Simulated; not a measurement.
## Pt3Te4 (charge −0.1): single-point calculation

The run: single-point calculation of Pt3Te4 (R-3m, 7 atoms in the cell, total charge −0.1). Method and program: DFT PBE, scalar-relativistic, plane waves, PAW, no spin polarisation.

The structure derives from an entry of the Crystallography Open Database. Figures and captions count atoms from 1; the log counts them from 0 in places.

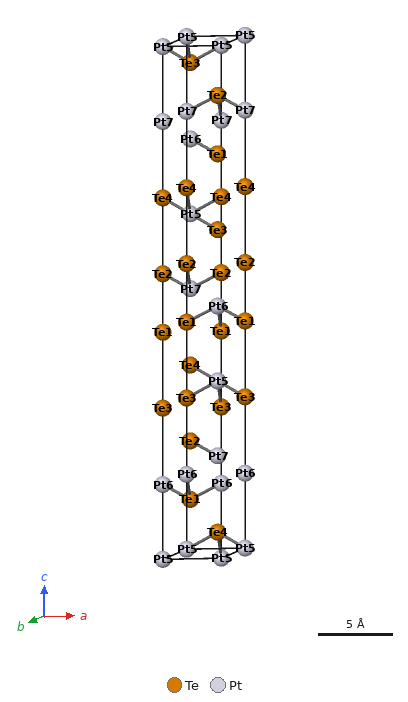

*The input geometry (ball-and-stick view of the cell 3 times as large as that of the calculation, set on its symmetry axes, seen at an oblique angle; atoms are numbered from 1 in the order of the input).*

**Input file**
```yaml
crystal:
  lattice:
    - [-1.994, 3.4537093103, 0.0]
    - [-3.988, 0.0, 0.0]
    - [-1.994, 1.1512364368, 11.7966666667]
  atoms:
    - { symbol: Te, position: [0.557, 0.557, 0.329] }
    - { symbol: Te, position: [0.443, 0.443, 0.671] }
    - { symbol: Te, position: [0.705, 0.705, 0.885] }
    - { symbol: Te, position: [0.295, 0.295, 0.115] }
    - { symbol: Pt, position: [0.0, 0.0, 0.0] }
    - { symbol: Pt, position: [0.854, 0.854, 0.438] }
    - { symbol: Pt, position: [0.146, 0.146, 0.562] }
total_charge: -0.1
basis:
  ecutwfc: 500
  fft_grid_basis: typed
kpoints:
  mp_grid: { grid: [9, 9, 8] }
hamiltonian:
  xc: pbe
  pseudopotentials: { kind: paw }
scf:
  occupations: { method: gaussian, width: 0.05 }
output:
  forces: true
  stress: true
  eigenvalues: true
  bader: true
  write_density: true
  volumetric_format: npy
```

Run on 2 threads of Intel Xeon @ 2.50GHz (Skylake/Cascade Lake), 32 GiB of memory available, shared host.

Command:
```bash
dft run input.yaml --threads 2 --pin off --max-ram 4096MiB --backend cpu --events-out ev --progress --plain --runs-dir out
```

**Output**
```
Warning: crystal.symmetry: narrowed to the stabiliser of the k-point mesh — unitary ops 12 → 4; excluded 8 operations that carry a point of the 9×9×8 mesh (shift [0, 0, 0]) off the mesh (the run samples exactly the mesh kpoints.mp_grid names, as under crystal.symmetry.detect: false, and its converged state has the mesh's symmetry, not the crystal's; ε∞, the Born charges and the force constants of a linear response (`dielectric:` by the response, `phonons.method: dfpt`) are averaged over those of the crystal's operations that the state keeps within a tolerance, where `mesh_tensors`, `unaveraged_element` or `gamma_mean_max_change_ev_ang2` stands beside them; a row that `dielectric.field_direction` solves alone is averaged likewise, with nothing beside; a Γ-centred mesh of equal divisions is mapped onto itself by every operation and keeps the whole group, as does a half-shifted one under kpoints.further_shifts: images)
Engine: dft, x86_64-unknown-linux-gnu
Pseudopotentials: kind: paw
Pseudopotential: Te, paw, valence charge 16, recommended cutoff 420 eV (normal), Te.paw
Pseudopotential: Pt, paw, valence charge 18, recommended cutoff 420 eV (normal), Pt.paw
Functional definition: PBE
  parameter kappa = 0.804
  parameter beta = 0.06672455060314922
  exchange = pbe_x(kappa = kappa, mu = beta*pi^2/3)
  correlation = pbe_c(beta = beta)
Crystal: 7 atoms, lattice volume = 162.480 Å³
Basis set: ecut = 500 eV, 4117 PW (Γ), exchange–correlation on 60×60×180 points (8 copies of the dense FFT grid, shifted against one another)
Bands: 71, of which v1, the nominal top of the filled ones, is band 59 counted from 1 (58 counted from 0)
Symmetry: 4 space group operations
k-points: 185 of 648
Non-local potential: Te, projectors of the file, l = 0: 2, l = 1: 2, l = 2: 2, l = 3: 2
Non-local potential: Pt, projectors of the file, l = 0: 3, l = 1: 2, l = 2: 2, l = 3: 1
PAW form: soft (Blöchl's): semilocal exchange-correlation on the pseudo side does not see the compensation charge
PAW one-centre angular grid: Te, 590 points (default); XC on 64 Gauss nodes
PAW one-centre angular grid: Pt, 590 points (default); XC on 64 Gauss nodes
Initial density: superposition of atomic densities (neutral atoms scaled as one to the charged cell's electrons: chi_scale 0, normalization atom), corrected by the library's trained network
Initial wavefunctions: pseudopotential atomic-orbital guess
Functional: x = pbe(κ = 0.804, μ = 0.2195149727645171), c = pbe(β = 0.06672455060314922)
SCF iter   1: F=—  HF=-65489.927392 eV  |F-HF|=—  |Δ(HF+E_count)|=         —  Δρ=4.95e-3  dr2=1.54e-1  ethr=1.77e-3  ⟨swp⟩=6.2  Hψ=49426  notcnv=0  defer=116
preconditioner: auto → LDOS  [metal: Δε(μ)=0.010 eV  Ē_g=8.775 eV  σ=0.050 eV  W_gap=0.11  n_scr=50 (ndim 8)  ℏωp=21.4 eV  f_vac=0.013  D(μ)=2.49/eV (n_scr^D=6)  β→1.0]
SCF iter   2: F=—  HF=-65489.920385 eV  |F-HF|=—  |Δ(HF+E_count)|=   7.01e-3  Δρ=4.09e-3  dr2=3.41e-2  ethr=1.30e-4  ⟨swp⟩=2.2  Hψ=21112  notcnv=0  defer=1130
SCF iter   3: F=—  HF=-65489.912726 eV  |F-HF|=—  |Δ(HF+E_count)|=   7.66e-3  Δρ=1.41e-3  dr2=4.23e-3  ethr=2.89e-5  ⟨swp⟩=2.0  Hψ=23789  notcnv=0  defer=1130
SCF iter   4: F=—  HF=-65489.911612 eV  |F-HF|=—  |Δ(HF+E_count)|=   1.11e-3  Δρ=1.58e-4  dr2=3.51e-5  ethr=3.58e-6  ⟨swp⟩=2.0  Hψ=22361  notcnv=0  defer=1130
SCF iter   5: F=—  HF=-65489.911779 eV  |F-HF|=—  |Δ(HF+E_count)|=   1.67e-4  Δρ=4.66e-5  dr2=3.75e-6  ethr=2.97e-8  ⟨swp⟩=3.0  Hψ=25374  notcnv=0  defer=1130
SCF iter   6: F=—  HF=-65489.911781 eV  |F-HF|=—  |Δ(HF+E_count)|=   1.84e-6  Δρ=1.10e-5  dr2=2.63e-7  ethr=3.17e-9  ⟨swp⟩=2.0  Hψ=20496  notcnv=0  defer=1130
SCF iter   7: F=-65489.911781 eV  HF=-65489.911781 eV  |F-HF|=6.69e-9  |Δ(HF+E_count)|=   5.89e-8  Δρ=3.55e-6  dr2=2.09e-8  ethr=8.47e-11  ⟨swp⟩=11.3  Hψ=62330  notcnv=0
SCF 1 converged in 7 iterations: F = -65489.911781 eV  dr2 = 2.09e-8
  greatest PAW one-centre occupation: 1.000 electrons in one spin orbital (limit 2), on the Pt atom at site 4 (counted from 0), in its partial waves of l = 0
SCF converged after 7 iterations
Free energy (F): -65489.911781 eV
Harris-Foulkes:  -65489.911781 eV  (|F-HF|=6.69e-9)
Internal energy: -65489.909109 eV  (E = F + TS)
E sigma→0 (E₀):  -65489.910445 eV
Entropy (-TS):   -0.002672 eV (-0.382 meV/atom)
Fermi energy:    14.346571 eV
--- Per-component energies (eV) ---
  E_band       = -1601.007320
  E_kinetic    = 2644.636390
  E_local      = -11293.791106  (includes V_loc(G=0)·N_el)
  E_nonlocal   = -642.874394
  E_hartree    = 5705.759907
  E_xc         = -1287.219205
  E_vxc        = -1331.479527  (∫ρ·V_xc dr)
  E_paw        = -47013.411438  (= ΣΔE_a)
  E_vpaw       = -2389.021864  (= ΣTr[D̂ρ^β])
  E_aug_tail   = 0.000305  (compensation charges beyond the density's cutoff)
  E_ewald      = -13603.009567
  E_smearing   = -0.002672  (= −TS)
  E_closure    = -0.000000  (closes the sum)
  E_deformation_potential = -1.931982  (in the stress; not in F)
  Σ components = -65489.911781   (vs F -65489.911781, Δ=0.00e0)
--- Forces (eV/Å), atoms counted from 1 ---
  atom   1  Te     0.00026390    -0.00015236     0.38731680
  atom   2  Te    -0.00026390     0.00015236    -0.38731680
  atom   3  Te     0.00052074    -0.00030065    -0.41126962
  atom   4  Te    -0.00052074     0.00030065     0.41126962
  atom   5  Pt     0.00000000     0.00000000     0.00000000
  atom   6  Pt    -0.00188002     0.00108543    -0.21504535
  atom   7  Pt     0.00188002    -0.00108543     0.21504535
  max |Σ_I F_I| component: 0.00e0 eV/Å
--- Stress (GPa, compression-positive) ---
        4.242651      -0.003046      -0.003982
       -0.003046       4.239134       0.002299
       -0.003982       0.002299       3.270328
  P = ⅓ Tr σ = 3.9174 GPa (39.174 kbar)
--- Band table (eV; the first three rows and the last of 185) ---
  k-point 0: bands = ["-84.7364", "-83.9585", "-83.9375", "-39.0016", "-39.0013", "-38.9137", "-38.2932", "-38.2932", "-38.1638", "-38.1638", "-38.1431", "-38.0464", "-23.0986", "-23.0986", "-23.0935", "-23.0935", "-23.0915", "-23.0914", "-23.0902", "-23.0899", "-23.0825", "-23.0824", "-23.0209", "-23.0208", "-23.0208", "-23.0208", "-23.0047", "-23.0045", "-23.0045", "-23.0042", "-23.0004", "-22.9987", "0.5119", "1.6322", "1.7310", "3.3373", "7.5227", "8.6838", "8.6838", "9.0924", "9.0926", "9.5193", "9.7423", "9.7527", "9.7528", "10.5819", "10.5820", "11.4212", "11.4213", "12.2792", "12.4291", "12.5269", "12.5271", "12.7154", "13.6698", "13.6698", "14.9104", "14.9106", "15.5095", "16.3706", "16.3706", "16.4510", "16.4511", "16.5311", "17.6980", "19.2598", "19.3664", "20.0077", "20.1893", "20.1894", "20.9171"]
  k-point 1: bands = ["-84.7364", "-83.9585", "-83.9375", "-39.0016", "-39.0013", "-38.9137", "-38.2932", "-38.2932", "-38.1638", "-38.1638", "-38.1431", "-38.0464", "-23.0986", "-23.0986", "-23.0935", "-23.0935", "-23.0915", "-23.0914", "-23.0902", "-23.0899", "-23.0825", "-23.0824", "-23.0209", "-23.0209", "-23.0208", "-23.0208", "-23.0047", "-23.0045", "-23.0044", "-23.0042", "-23.0004", "-22.9987", "0.5179", "1.5088", "1.8723", "3.3035", "7.5814", "8.6839", "8.6839", "9.0920", "9.0923", "9.3430", "9.7532", "9.7533", "9.8493", "10.5817", "10.5818", "11.4217", "11.4218", "12.1491", "12.5255", "12.5257", "12.5917", "12.7635", "13.6661", "13.6662", "14.9378", "14.9380", "15.3297", "16.1844", "16.1845", "16.6236", "16.6237", "16.6770", "17.7000", "19.1179", "19.4745", "20.0565", "20.1603", "20.1604", "20.9297"]
  k-point 2: bands = ["-84.7364", "-83.9585", "-83.9375", "-39.0016", "-39.0013", "-38.9137", "-38.2932", "-38.2932", "-38.1638", "-38.1638", "-38.1431", "-38.0464", "-23.0986", "-23.0986", "-23.0935", "-23.0935", "-23.0915", "-23.0915", "-23.0902", "-23.0899", "-23.0825", "-23.0824", "-23.0209", "-23.0209", "-23.0208", "-23.0208", "-23.0047", "-23.0045", "-23.0044", "-23.0042", "-23.0004", "-22.9987", "0.5332", "1.3770", "2.0541", "3.2150", "7.7479", "8.6841", "8.6841", "9.0398", "9.0911", "9.0913", "9.7544", "9.7544", "9.9617", "10.5813", "10.5814", "11.4229", "11.4230", "12.0304", "12.5220", "12.5222", "12.6586", "13.0381", "13.6575", "13.6576", "14.9546", "15.0124", "15.0126", "15.9703", "15.9704", "16.7966", "16.7968", "16.9477", "17.7048", "18.9078", "19.6374", "20.0933", "20.0934", "20.1371", "20.9567"]
  k-point 184: bands = ["-84.7363", "-83.9510", "-83.9449", "-39.0050", "-39.0029", "-38.9134", "-38.3107", "-38.2869", "-38.2418", "-38.1495", "-38.0683", "-38.0542", "-23.1004", "-23.0957", "-23.0948", "-23.0938", "-23.0921", "-23.0894", "-23.0870", "-23.0840", "-23.0836", "-23.0809", "-23.0216", "-23.0216", "-23.0185", "-23.0184", "-23.0056", "-23.0053", "-23.0033", "-23.0031", "-22.9982", "-22.9964", "2.4159", "2.4674", "2.8590", "2.9217", "7.5144", "7.9622", "8.3755", "8.7392", "9.3007", "9.6049", "9.6569", "9.8006", "10.1219", "10.6931", "10.7421", "10.7630", "11.0604", "11.0672", "11.3403", "11.8003", "11.8790", "11.9234", "12.0957", "12.1470", "12.1977", "12.7083", "13.8780", "13.8862", "15.1246", "15.6435", "15.7277", "17.9110", "18.7547", "19.2200", "19.4328", "19.4570", "20.1539", "20.7881", "20.8035"]
--- Bader charges: 7 sites ---
  site symbol  charge [e]  shift [e]
     0     Te      0.3344     0.0008
     1     Te      0.3344     0.0008
     2     Te      0.2536     0.0005
     3     Te      0.2536     0.0005
     4     Pt     -0.5249     0.0010
     5     Pt     -0.3755     0.0008
     6     Pt     -0.3755     0.0008
  estimated error of the sums over rays = 3.7e-4 e
```

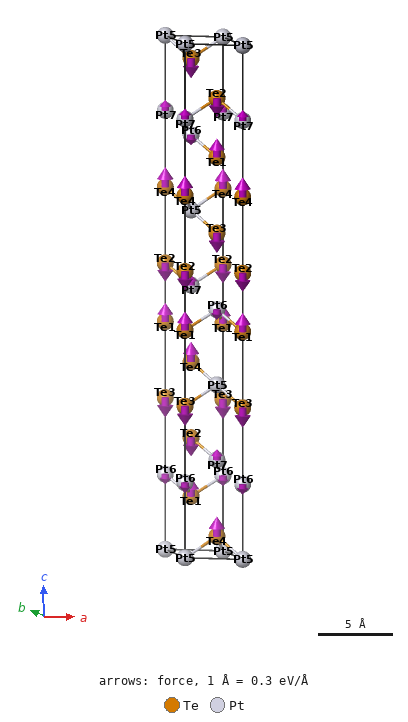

*Forces on the atoms as pink arrows (ball-and-stick view of the cell 3 times as large as that of the calculation, set on its symmetry axes, seen slightly off an axis; atoms are numbered from 1 in the order of the input).*

The largest act on Te3, Te4 (0.41 eV/Å); Te1, Te2 (0.39 eV/Å); Pt6, Pt7 (0.22 eV/Å). The geometry is not a stationary point of this energy.

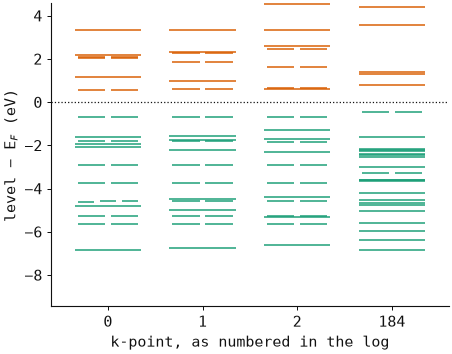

*Kohn–Sham levels near the Fermi level (dotted) at the few k-points that the log prints; levels within 0.02 eV of each other stand side by side.*

The system is metallic on the full mesh.

**Summary**

- outcome: converged
- space group (tolerance 0.01 Å): R-3m (166)
- electrons treated: 118.100
- free energy: −65489.9118 eV
- Fermi energy: 14.347 eV
- gap on the k-point mesh: none (metallic)
- pressure: 3.92 GPa
- largest force (length of the vector): 0.411 eV/Å
- wall time: 96 s (CPU time 3.1 min)
- peak memory: 1.8 GiB

**Notes**

Warnings of the run: the k-point mesh lowers the symmetry that the run can use. Spin–orbit coupling is left out, which matters for Pt.
